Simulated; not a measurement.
**Field-gradient calculation, with input and output: MgMn₄ZnS₈ (part 1 of 2)**

- system: MgMn₄ZnS₈ (14 atoms in the cell)
- method: DFT, PBE, plane-wave PAW, default files, scalar-relativistic, spin-polarised

The structure derives from a Materials Project entry. Figures and captions count atoms from 1; the log counts them from 0 in places.

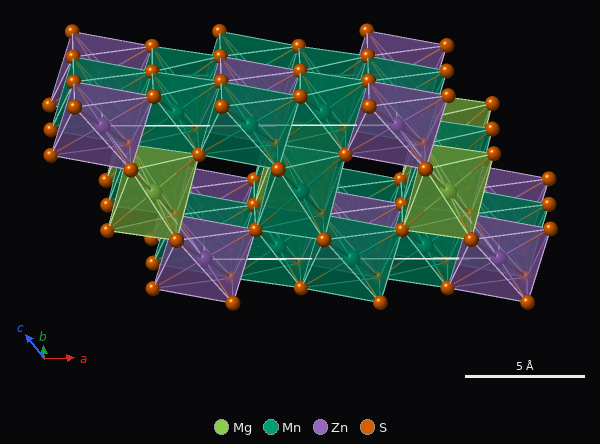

Fig. 1: The structure (polyhedral view of the cell 2 times as large as that of the calculation, set on its symmetry axes, seen at an oblique angle; polyhedra are completed across the faces of the cell).

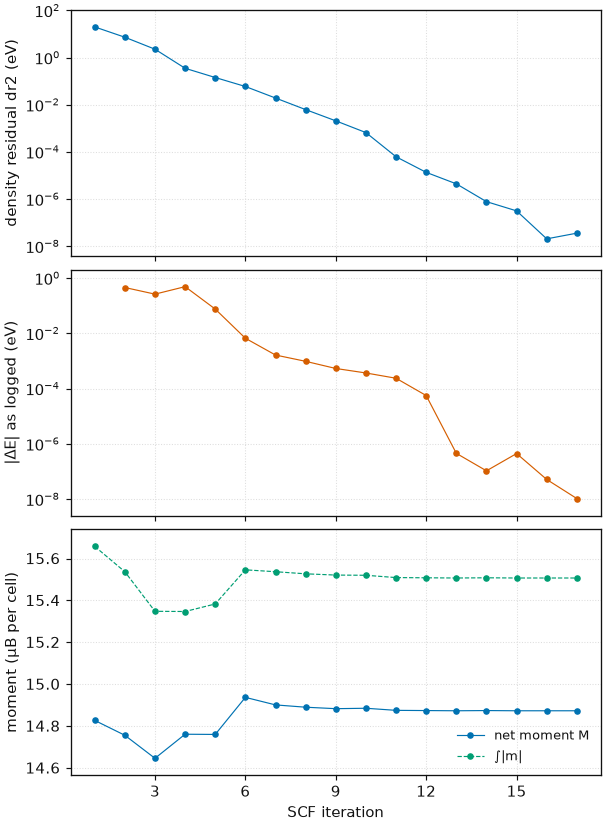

Fig. 2: Convergence of the self-consistent field: density residual dr2, size of the energy change and magnetic moment against the SCF iteration. The residual falls almost steadily, with no more than small rises. The net moment goes from 14.8 to 14.9 μB per cell.

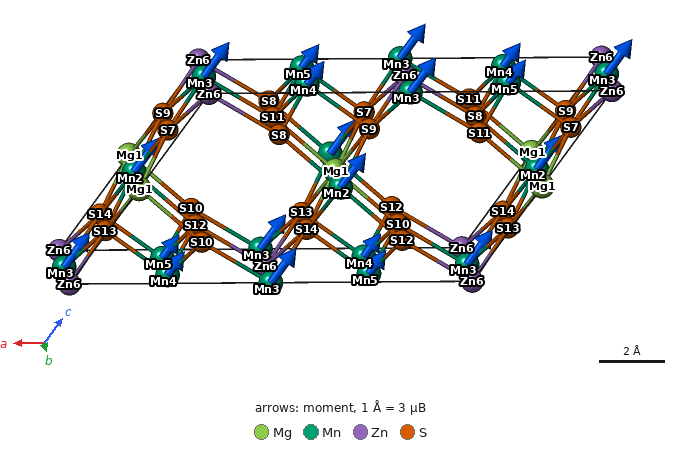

Fig. 3: Magnetic moments of the sites as blue arrows (ball-and-stick view of the cell 2 times as large as that of the calculation, set on its symmetry axes, seen at an oblique angle; atoms are numbered from 1 in the order of the input); small moments hardly show. The run is collinear, so the axis drawn is arbitrary. Site moments: Mn3 (4.05 μB); Mn2 (3.99 μB); Mn4, Mn5 (2.74 μB); Zn6 (0.06 μB). They are counted near the atoms and needn't add up to the moment of the cell.

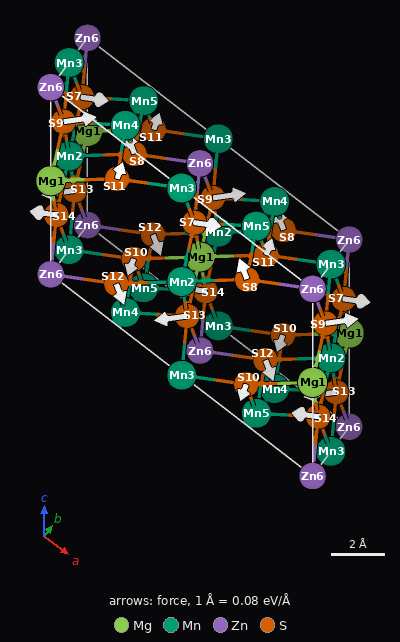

Fig. 4: Forces on the atoms as white arrows (ball-and-stick view of the cell 2 times as large as that of the calculation, set on its symmetry axes, seen slightly off an axis; atoms are numbered from 1 in the order of the input). The largest act on S7, S9, S13, S14 (0.11 eV/Å); S8, S12 (0.07 eV/Å); S10, S11 (0.06 eV/Å). The geometry is not a stationary point of this energy.

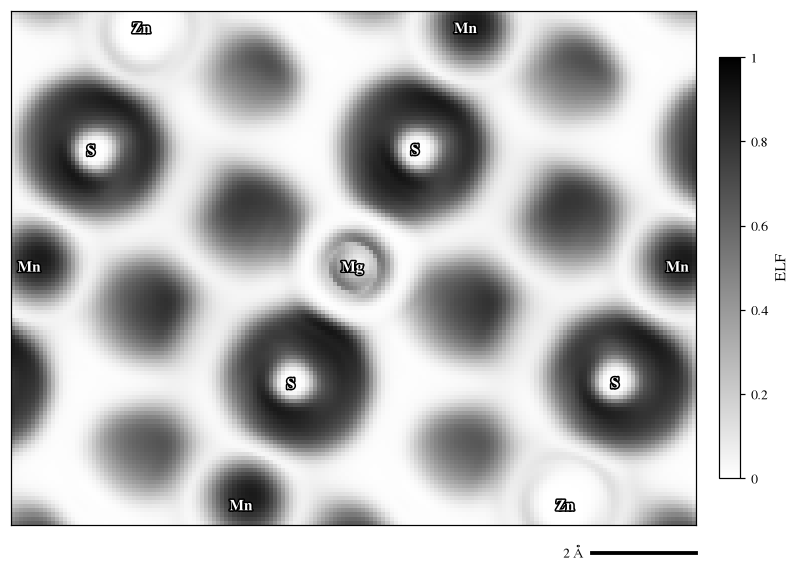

Fig. 5: ELF on the (011) plane of the conventional cell. The section cuts through Mg, Mn, Zn and S sites. Zn–S (2.55 Å): the ELF is about 0.45 at the midpoint; no shared pair; the contact is polar. Mg–S (2.55 Å): the ELF is about 0.75 at the midpoint; no shared pair; the contact is polar. The strong features right at Mn lie inside the PAW spheres (semicore, d or f shells) and say nothing about bonding. In a PAW calculation such maps are meaningful between the atoms, not at the nuclei.

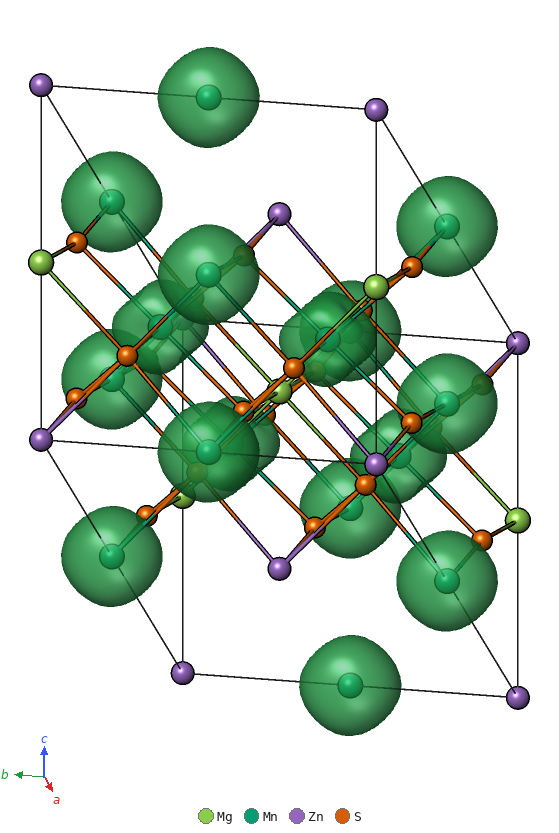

Fig. 6: Isosurface of the magnetisation density (up minus down) at +0.15 e/Å³ (green), seen at an oblique angle. Sticks mark near contacts. The outline is the cell set on symmetry axes. The cell of the calculation (14 atoms) carries 14.9 μB net.

These pictures come from the run below.

**The input**
```yaml
crystal:
  lattice:
    - [6.2377012916, -3.5028488098, 0.0]
    - [6.2377012916, 3.5028488098, 0.0]
    - [-4.3206379027, 0.0, 5.9408605652]
  atoms:
    - { symbol: Mg, position: [0.0, 0.0, 0.5] }
    - { symbol: Mn, position: [0.5, 0.5, 0.5], spin: 4.0 }
    - { symbol: Mn, position: [0.5, 0.5, 0.0], spin: 4.0 }
    - { symbol: Mn, position: [0.5, 0.0, 0.5], spin: 4.0 }
    - { symbol: Mn, position: [0.0, 0.5, 0.5], spin: 4.0 }
    - { symbol: Zn, position: [0.0, 0.0, 0.0] }
    - { symbol: S, position: [0.762473, 0.265231, 0.263422] }
    - { symbol: S, position: [0.749955, 0.749955, 0.718899] }
    - { symbol: S, position: [0.265231, 0.762473, 0.263422] }
    - { symbol: S, position: [0.746524, 0.746524, 0.276762] }
    - { symbol: S, position: [0.253476, 0.253476, 0.723238] }
    - { symbol: S, position: [0.250045, 0.250045, 0.281101] }
    - { symbol: S, position: [0.734769, 0.237527, 0.736578] }
    - { symbol: S, position: [0.237527, 0.734769, 0.736578] }
magnetization:
  spin_polarized: true
kpoints:
  mp_grid: { grid: [5, 5, 5] }
scf:
  occupations: { method: fermi_dirac, width: 0.02 }
hamiltonian:
  xc: pbe
  pseudopotentials: { kind: paw }
output:
  forces: true
  stress: true
  populations: true
  efg:
    quadrupole_moments_barn: { Mg: 0.1994, Mn: 0.33, Zn: 0.122, S: -0.0694 }
    contact_densities: true
  write_density: true
  write_potential: true
  elf: true
  volumetric_format: npy
```

Command:
```bash
dft run input.yaml --threads 1 --pin off --max-ram 3072MiB --backend cpu --events-out ev --progress --plain --runs-dir out
```

**Log**
```
Engine: dft, aarch64-unknown-linux-gnu
Pseudopotentials: kind: paw
Pseudopotential: Mg, paw, valence charge 10, recommended cutoff 420 eV (normal), Mg.paw
Pseudopotential: Mn, paw, valence charge 15, recommended cutoff 420 eV (normal), Mn.paw
Pseudopotential: Zn, paw, valence charge 12, recommended cutoff 420 eV (normal), Zn.paw
Pseudopotential: S, paw, valence charge 6, recommended cutoff 420 eV (normal), S.paw
Functional definition: PBE
  parameter kappa = 0.804
  parameter beta = 0.06672455060314922
  exchange = pbe_x(kappa = kappa, mu = beta*pi^2/3)
  correlation = pbe_c(beta = beta)
Crystal: 14 atoms, lattice volume = 259.612 Å³
Basis set: ecut = 420 eV, 5047 PW (Γ), exchange–correlation on 96×96×100 points (8 copies of the dense FFT grid, shifted against one another)
Bands: 88, of which v1, the nominal top of the filled ones, is band 65 counted from 1 (64 counted from 0)
Symmetry: 4 space group operations
Space group: C2/m (ITA 12), of the structure as read, at distance tolerance 6.4e-5 Å
Magnetic group: BNS 12.58 (UNI 65), of the structure as read, at distance tolerance 6.4e-5 Å
k-points: 39 of 125
Non-local potential: Mg, projectors of the file, l = 0: 3, l = 1: 2, l = 2: 1
Non-local potential: Mn, projectors of the file, l = 0: 3, l = 1: 2, l = 2: 3, l = 3: 1
Non-local potential: Zn, projectors of the file, l = 0: 2, l = 1: 2, l = 2: 3, l = 3: 1
Non-local potential: S, projectors of the file, l = 0: 2, l = 1: 2, l = 2: 2
PAW form: soft (Blöchl's): semilocal exchange-correlation on the pseudo side does not see the compensation charge
PAW one-centre angular grid: Mg, 110 points (default); XC on 64 Gauss nodes
PAW one-centre angular grid: Mn, 590 points (default); XC on 64 Gauss nodes
PAW one-centre angular grid: Zn, 590 points (default); XC on 64 Gauss nodes
PAW one-centre angular grid: S, 110 points (default); XC on 64 Gauss nodes
Initial density: superposition of atomic densities (chi_scale 0.1, normalization cell, long waves kept (reshape's long-wave potential 0.06 eV rms))
Starting moments: Σ|m| = 16 μB on 4 of 14 sites
Initial wavefunctions: pseudopotential atomic-orbital guess
Functional: x = pbe(κ = 0.804, μ = 0.2195149727645171), c = pbe(β = 0.06672455060314922)
SCF iter   1: F=—  HF=-28063.891805 eV  |F-HF|=—  |Δ(HF+E_count)|=         —  Δρ=5.29e-2 (↑5.29e-2 ↓4.21e-2)  dr2=2.00e1  dr2_m=2.17e0  M=14.827 μB ∫|m|=15.658 μB  β_m=0.30  ethr=3.10e-3  ⟨swp⟩=7.1  Hψ=27556  notcnv=0  defer=46
Mixer restart at iter 1: flushing history
preconditioner: auto → Kerker (q_TF=auto, 2.431 Å⁻¹)  [metal: Δε(μ)=0.012 eV  Ē_g=8.485 eV  σ=0.020 eV  W_gap=0.14  n_scr=58 (ndim 8)  ℏωp=21.9 eV  f_vac=0.036  D(μ)=8.62/eV (n_scr^D=58)]
spin=Collinear: Kerker preconditioning applied to the charge; magnetization (m = ρ↑ − ρ↓) channel mixes plain (no charge-response kernel on spin).
SCF iter   2: F=—  HF=-28064.346805 eV  |F-HF|=—  |Δ(HF+E_count)|=   4.55e-1  Δρ=2.94e-2 (↑2.94e-2 ↓2.84e-2)  dr2=7.31e0  dr2_m=1.22e0  M=14.756 μB ∫|m|=15.537 μB  β_m=0.47  ethr=3.10e-3  ⟨swp⟩=3.0  Hψ=13869  notcnv=0  defer=762
SCF iter   3: F=—  HF=-28064.084446 eV  |F-HF|=—  |Δ(HF+E_count)|=   2.62e-1  Δρ=1.31e-2 (↑9.70e-3 ↓1.31e-2)  dr2=2.27e0  dr2_m=1.75e-1  M=14.646 μB ∫|m|=15.348 μB  β_m=0.58  ethr=3.10e-3  ⟨swp⟩=3.1  Hψ=9862  notcnv=0  defer=762
SCF iter   4: F=—  HF=-28063.594995 eV  |F-HF|=—  |Δ(HF+E_count)|=   4.89e-1  Δρ=5.56e-3 (↑5.56e-3 ↓4.86e-3)  dr2=3.52e-1  dr2_m=3.28e-3  M=14.761 μB ∫|m|=15.347 μB  β_m=0.68  ethr=1.75e-3  ⟨swp⟩=3.0  Hψ=10361  notcnv=0  defer=749
SCF iter   5: F=—  HF=-28063.670438 eV  |F-HF|=—  |Δ(HF+E_count)|=   7.54e-2  Δρ=4.02e-3 (↑4.02e-3 ↓2.52e-3)  dr2=1.43e-1  dr2_m=8.92e-3  M=14.760 μB ∫|m|=15.383 μB  β_m=0.72  ethr=2.71e-4  ⟨swp⟩=2.8  Hψ=13936  notcnv=0  defer=752
SCF iter   6: F=—  HF=-28063.677080 eV  |F-HF|=—  |Δ(HF+E_count)|=   6.64e-3  Δρ=3.14e-3 (↑3.14e-3 ↓2.05e-3)  dr2=5.95e-2  dr2_m=8.85e-3  M=14.937 μB ∫|m|=15.546 μB  β_m=0.86  ethr=1.10e-4  ⟨swp⟩=2.5  Hψ=12629  notcnv=0  defer=752
SCF iter   7: F=—  HF=-28063.678725 eV  |F-HF|=—  |Δ(HF+E_count)|=   1.64e-3  Δρ=1.05e-3 (↑1.03e-3 ↓1.05e-3)  dr2=1.93e-2  dr2_m=2.60e-4  M=14.901 μB ∫|m|=15.537 μB  β_m=0.88  ethr=4.58e-5  ⟨swp⟩=2.3  Hψ=10347  notcnv=0  defer=752
SCF iter   8: F=—  HF=-28063.679696 eV  |F-HF|=—  |Δ(HF+E_count)|=   9.71e-4  Δρ=9.77e-4 (↑9.77e-4 ↓6.81e-4)  dr2=6.23e-3  dr2_m=7.09e-4  M=14.890 μB ∫|m|=15.527 μB  β_m=0.85  ethr=1.48e-5  ⟨swp⟩=2.5  Hψ=11958  notcnv=0  defer=734
SCF iter   9: F=—  HF=-28063.680230 eV  |F-HF|=—  |Δ(HF+E_count)|=   5.35e-4  Δρ=6.54e-4 (↑6.54e-4 ↓4.44e-4)  dr2=2.08e-3  dr2_m=3.31e-4  M=14.883 μB ∫|m|=15.521 μB  β_m=0.81  ethr=4.79e-6  ⟨swp⟩=2.0  Hψ=12506  notcnv=0  defer=735
SCF iter  10: F=—  HF=-28063.680599 eV  |F-HF|=—  |Δ(HF+E_count)|=   3.68e-4  Δρ=2.79e-4 (↑2.79e-4 ↓2.12e-4)  dr2=6.61e-4  dr2_m=1.53e-5  M=14.885 μB ∫|m|=15.520 μB  β_m=0.79  ethr=1.60e-6  ⟨swp⟩=2.0  Hψ=12300  notcnv=0  defer=735
SCF iter  11: F=—  HF=-28063.680835 eV  |F-HF|=—  |Δ(HF+E_count)|=   2.37e-4  Δρ=9.51e-5 (↑9.51e-5 ↓7.32e-5)  dr2=6.23e-5  dr2_m=2.22e-6  M=14.875 μB ∫|m|=15.509 μB  β_m=0.89  ethr=5.08e-7  ⟨swp⟩=2.3  Hψ=11915  notcnv=0  defer=735
SCF iter  12: F=—  HF=-28063.680891 eV  |F-HF|=—  |Δ(HF+E_count)|=   5.61e-5  Δρ=4.35e-5 (↑4.35e-5 ↓3.34e-5)  dr2=1.36e-5  dr2_m=2.73e-7  M=14.874 μB ∫|m|=15.508 μB  β_m=0.78  ethr=4.79e-8  ⟨swp⟩=2.0  Hψ=9735  notcnv=0  defer=735
SCF iter  13: F=—  HF=-28063.680892 eV  |F-HF|=—  |Δ(HF+E_count)|=   4.55e-7  Δρ=2.94e-5 (↑2.94e-5 ↓1.96e-5)  dr2=4.43e-6  dr2_m=2.57e-7  M=14.873 μB ∫|m|=15.507 μB  β_m=0.68  ethr=1.05e-8  ⟨swp⟩=2.0  Hψ=9751  notcnv=0  defer=735
SCF iter  14: F=—  HF=-28063.680891 eV  |F-HF|=—  |Δ(HF+E_count)|=   1.06e-7  Δρ=5.98e-6 (↑5.98e-6 ↓5.93e-6)  dr2=7.79e-7  dr2_m=3.69e-9  M=14.874 μB ∫|m|=15.508 μB  β_m=0.76  ethr=3.41e-9  ⟨swp⟩=2.0  Hψ=9895  notcnv=0  defer=735
SCF iter  15: F=—  HF=-28063.680892 eV  |F-HF|=—  |Δ(HF+E_count)|=   4.47e-7  Δρ=6.39e-6 (↑6.39e-6 ↓5.05e-6)  dr2=3.16e-7  dr2_m=7.32e-9  M=14.873 μB ∫|m|=15.507 μB  β_m=0.79  ethr=5.99e-10  ⟨swp⟩=2.0  Hψ=10088  notcnv=0  defer=735
SCF iter  16: F=—  HF=-28063.680892 eV  |F-HF|=—  |Δ(HF+E_count)|=   5.16e-8  Δρ=1.77e-6 (↑1.77e-6 ↓9.14e-7)  dr2=2.06e-8  dr2_m=1.16e-9  M=14.873 μB ∫|m|=15.507 μB  β_m=0.90  ethr=2.43e-10  ⟨swp⟩=2.1  Hψ=9196  notcnv=0  defer=735
SCF iter  17: F=-28063.680892 eV  HF=-28063.680892 eV  |F-HF|=3.21e-8  |Δ(HF+E_count)|=   1.05e-8  Δρ=2.49e-6 (↑2.49e-6 ↓1.33e-6)  dr2=3.59e-8  dr2_m=1.59e-9  M=14.873 μB ∫|m|=15.507 μB  ethr=1.58e-11  ⟨swp⟩=14.4  Hψ=49782  notcnv=0
SCF 1 converged in 17 iterations: F = -28063.680892 eV  dr2 = 3.59e-8
  greatest PAW one-centre occupation: 1.003 electrons in one spin orbital (limit 2), on the Mn atom at site 2 (counted from 0), in its partial waves of l = 1
WARN: an SCF from ferrimagnetic starting moments (0.00, -4.11, -4.19, 4.00, 4.00, 0.00, 0.00, 0.00, 0.00, 0.00, 0.00, 0.00, 0.00, 0.00 Bohr magnetons, atom by atom) was not made, by what the run has read of turns of its moments that order reads lower: the deck asks for what bars it, or types moments that do (magnetization.spin_polarized, in the input reference, names some of the keys), or the run goes by scf.lower_state_search: light, the default, which as a rule tries one only behind a close that has lost an order of both signs, or on which an open d or half-filled 4f shell of a PAW file has lost a moment that was set nearer to Hund's than to what is left; or, under a Hubbard U, one that names an f shell that the input leaves bare beside given moments, or a larger moment for a shell of low spin that is given one. standard, with a start from the atoms, tries one behind each close (in a relaxation, ahead of its steps or at their end). To set out from that order, type those moments (crystal.atoms[].spin; where shells were raised to Hund's moment, beside crystal.symmetry.detect: false) under scf.lower_state_search: light. The bands of the close that named these starting moments, or of the one ahead of a search that led to it (under cold or Methfessel-Paxton smearing those of the Gaussian ahead of it) read a cost of -361.06 meV for the turn to them, carried on from a small turn (-361.06 by the pairs of d shells alone)
SCF converged after 17 iterations
Magnetization: 14.8734 μB (72.4367 up, 57.5633 down)
Absolute magnetization: 15.5048 μB (∫|ρ↑−ρ↓|, with the PAW one-centre terms)
Spin contamination: 0.3289 ħ² per cell (⟨S²⟩ above its minimum at these occupations)
Per-site moments (μB) at R_I (Å): [(0.044435381708048706, 1.0520575385698732), (3.9947382324492646, 1.0444438239443319), (4.051675439042939, 1.0301498486392333), (2.7370611125910376, 0.9808675720035787), (2.7370611125910376, 0.9808675720035787), (0.055671375511075066, 1.0449687120457338), (0.031113142385797782, 0.9828194828134795), (-0.03543128839678947, 0.9808675720035787), (0.031113142385797786, 0.9828194828134795), (-0.023635847574053317, 0.9826603120452448), (-0.02363584757405309, 0.9826603120452454), (-0.03543128839678963, 0.9808675720035789), (0.031113142385797786, 0.9828194828134792), (0.031113142385797904, 0.9828194828134792)]
Free energy (F): -28063.680892 eV
Harris-Foulkes:  -28063.680892 eV  (|F-HF|=3.21e-8)
Internal energy: -28063.671612 eV  (E = F + TS)
E sigma→0 (E₀):  -28063.676252 eV
Entropy (-TS):   -0.009280 eV (-0.663 meV/atom)
Fermi energy:    8.206497 eV
--- Per-component energies (eV) ---
  E_band       = -1637.063245
  E_kinetic    = 2264.420527
  E_local      = -16023.340316  (includes V_loc(G=0)·N_el)
  E_nonlocal   = 1924.949225
  E_hartree    = 6618.930777
  E_xc         = -1391.958695
  E_vxc        = -1363.147372  (∫ρ·V_xc dr)
  E_paw        = -12136.000297  (= ΣΔE_a)
  E_vpaw       = -1677.820675  (= ΣTr[D̂ρ^β])
  E_aug_tail   = -0.000398  (compensation charges beyond the density's cutoff)
  E_ewald      = -9320.672436
  E_smearing   = -0.009280  (= −TS)
  E_closure    = 0.000000  (closes the sum)
  Σ components = -28063.680892   (vs F -28063.680892, Δ=0.00e0)
--- Forces (eV/Å), atoms counted from 1 ---
  atom   1  Mg    -0.00000000     0.00000000    -0.00000000
  atom   2  Mn     0.00000000     0.00000000     0.00000000
  atom   3  Mn     0.00000000     0.00000000     0.00000000
  atom   4  Mn     0.00000000     0.00000000    -0.00000000
  atom   5  Mn     0.00000000    -0.00000000    -0.00000000
  atom   6  Zn     0.00000000     0.00000000    -0.00000000
  atom   7  S      0.08261183     0.05102465     0.05158557
  atom   8  S      0.01935250     0.00000000    -0.07235747
  atom   9  S      0.08261183    -0.05102465     0.05158557
  atom  10  S     -0.04996347    -0.00000000     0.03520474
  atom  11  S      0.04996347     0.00000000    -0.03520474
  atom  12  S     -0.01935250    -0.00000000     0.07235747
  atom  13  S     -0.08261183     0.05102465    -0.05158557
  atom  14  S     -0.08261183    -0.05102465    -0.05158557
  max |Σ_I F_I| component: 2.08e-17 eV/Å
--- Stress (GPa, compression-positive) ---
       -0.836054       0.000000      -0.483013
        0.000000      -0.318949      -0.000000
       -0.483013      -0.000000      -0.567735
  P = ⅓ Tr σ = -0.5742 GPa (-5.742 kbar)
```

Time and hardware: the run behind this (14 atoms in its input) took 4.9 min on one thread of Arm Neoverse V2, with a peak memory of 1.4 GiB. The host was shared, and the program was a development build.
